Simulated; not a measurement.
# TiAl: a test of stability by relaxation

This session takes TiAl and sets out to disturb the structure and relax it again.

Program: an electronic-structure code. Level of theory: DFT PBEsol, scalar-relativistic, plane waves, PAW. These are calculated values, not measurements.

2 further runs of the same task are left out: 2 set aside as unsound or not needed.

## (1) Starting point

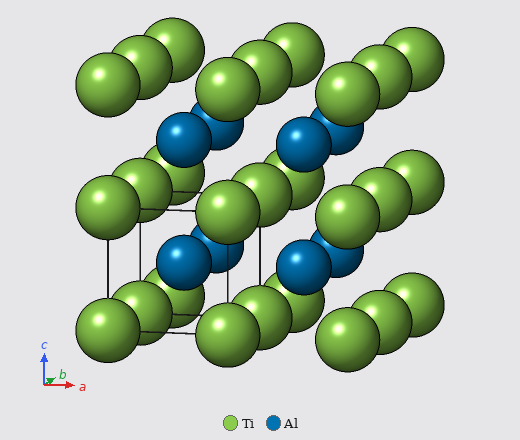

Start, viewed slightly off an axis; titanium green, aluminium blue. 2×2×2 cells are drawn. Atoms on the faces are drawn again on the opposite ones.

Structure file:

```cif
data_structure
_symmetry_space_group_name_H-M 'Pm-3m'
_symmetry_Int_Tables_number 221
_cell_length_a 3.1565
_cell_length_b 3.1565
_cell_length_c 3.1565
_cell_angle_alpha 90.000
_cell_angle_beta 90.000
_cell_angle_gamma 90.000
_cell_volume 31.45
loop_
_atom_site_label
_atom_site_type_symbol
_atom_site_symmetry_multiplicity
_atom_site_Wyckoff_symbol
_atom_site_fract_x
_atom_site_fract_y
_atom_site_fract_z
_atom_site_occupancy
Ti1 Ti 1 a 0.00000 0.00000 0.00000 1
Al1 Al 1 b 0.50000 0.50000 0.50000 1
```

It goes back to an entry of the Materials Project, which need not be the stable form.

This cell was relaxed beforehand with the same method: volume 15.72 Å³/atom, gap on the mesh none (metal).

## (2) The reference cell

The reference gives a free energy of -2998.9995 eV, pressure -0.01 GPa, largest force 0.000 eV/Å and gap on the mesh none (metal). It was computed beforehand with the settings of the runs below.

## (3) Breaking the symmetry

Cell sheared at random, sigma 0.06, atoms nudged by 0.01 Å. Displacements in the unstrained cell, with the mean shift removed:

| atom | ux (Å) | uy (Å) | uz (Å) |
| --- | --- | --- | --- |
| Ti1 | 0.009 | -0.005 | 0.004 |
| Al2 | -0.009 | 0.005 | -0.004 |

Strain (xx, yy, zz, yz, xz, xy; engineering shear): (0.0295, -0.0402, 0.0107, -0.0361, 0.0584, -0.0526).

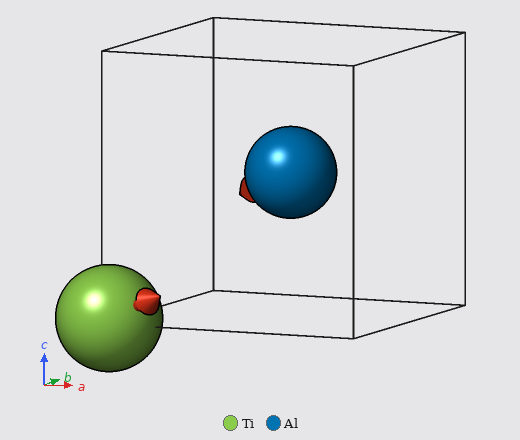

The displacements as arrows, enlarged. Each atom of the cell is drawn once.

## (4) The disturbed cell, one point

input.yaml

```yaml
crystal:
  lattice:
    - [3.2494422107, -0.0830885601, 0.092231951]
    - [-0.0830885601, 3.029726795, -0.0570382968]
    - [0.092231951, -0.0570382968, 3.1902532265]
  atoms:
    - { symbol: Ti, position: [0.0028930089, -0.001732714, 0.0012119823] }
    - { symbol: Al, position: [0.4971069911, 0.501732714, 0.4987880177] }
basis:
  ecutwfc: 420
kpoints:
  mp_grid: { grid: [10, 10, 10] }
hamiltonian:
  xc: pbesol
scf:
  occupations: { method: gaussian, width: 0.15 }
output:
  forces: true
  stress: true
  eigenvalues: true
```

The run is started by

```sh
> dft run input.yaml --threads 1 --pin off --max-ram 2560MiB --backend cpu --events-out ev --progress --plain --runs-dir out
```

The log of the run (excerpt; [...] marks lines left out):

```text
Warning: RAYON_NUM_THREADS=1 ignored (pool sized by the plan → 1); use --threads N
[...]
Pseudopotentials: kind: paw
Pseudopotential: Ti, paw, valence charge 12, recommended cutoff 420 eV (normal), Ti.paw
Pseudopotential: Al, paw, valence charge 3, recommended cutoff 420 eV (normal), Al.paw
Functional definition: PBEsol
[...]
Crystal: 2 atoms, lattice volume = 31.350 Å³
Basis set: ecut = 420 eV, 617 PW (Γ), exchange–correlation on 48×48×48 points (8 copies of the dense FFT grid, shifted against one another)
Bands: 12, of which v1, the nominal top of the filled ones, is band 8 counted from 1 (7 counted from 0)
Symmetry: 1 space group operations
Space group: P1 (ITA 1), of the structure as read, at distance tolerance 3.2e-5 Å
k-points: 504 of 1000 (time reversal used)
[...]
SCF iter   1: F=—  HF=-2998.962327 eV  |F-HF|=—  |Δ(HF+E_count)|=         —  Δρ=4.31e-3  dr2=7.68e-3  ethr=1.77e-3  ⟨swp⟩=5.0  Hψ=31226  notcnv=0
[...]
SCF iter   6: F=-2998.959763 eV  HF=-2998.959763 eV  |F-HF|=3.42e-10  |Δ(HF+E_count)|=   2.00e-8  Δρ=2.02e-6  dr2=9.47e-10  ethr=4.08e-10  ⟨swp⟩=2.2  Hψ=21190  notcnv=0
[...]
SCF converged after 6 iterations
Free energy (F): -2998.959763 eV
[...]
E sigma→0 (E₀):  -2998.946711 eV
Entropy (-TS):   -0.026104 eV (-13.052 meV/atom)
Fermi energy:    11.593727 eV
[...]
--- Forces (eV/Å), atoms counted from 1 ---
  atom   1  Ti    -0.11400835     0.04962552    -0.02813922
  atom   2  Al     0.11400562    -0.04962542     0.02813907
[...]
--- Stress (GPa, compression-positive) ---
        2.147458       3.085919      -4.451397
        3.085919       0.721858       1.122055
       -4.451397       1.122055       0.749382
  P = ⅓ Tr σ = 1.2062 GPa (12.062 kbar)
--- Band table (eV; the first three rows and the last of 504) ---
  k-point 0: bands = ["-44.9272", "-21.2986", "-21.2515", "-21.1556", "2.3154", "10.1024", "10.2487", "13.2194", "13.4896", "13.7558", "15.4393", "15.9424"]
[...]
```

Wall time 7.5 s (1 thread of Intel Xeon 6975P-C (Granite Rapids), shared host); peak memory 0.55 GiB.

(Continued in part 2 of 2.)
